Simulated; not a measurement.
# Al vacancy in MgAl₂C₂: how the atoms around it move

An Al vacancy in MgAl₂C₂, a crystal with space group P3̄m1: charge state −2, in a supercell of 89 atoms whose total spin moment was set to 1 μB. The atoms were relaxed with PBEsol.

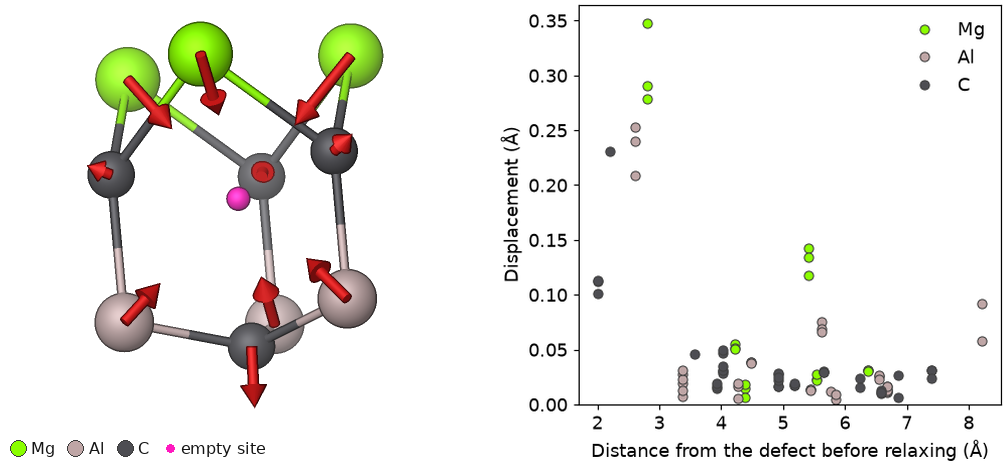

Left: the surroundings of the defect before relaxing, with arrows 4 times as long as the displacements. Right: how far each atom moves.

The nearest neighbours of the empty site are four C. Their distance from it grows from 2.05 to 2.19 Å on average. Three Al and three Mg from farther out come as near as that, 2.35–2.53 Å away. The largest displacement is 0.35 Å; beyond 5.1 Å, half the shortest distance between a defect and its periodic image, no atom moves by more than 0.15 Å.

Measured cost: 3.4 min on 4 threads of Arm Neoverse V2, shared host (relaxation of atoms, PBEsol, spin-polarised, Mg18Al35C36, 89 atoms, charge -2, k-mesh 1×1×1, cutoff 420 eV).
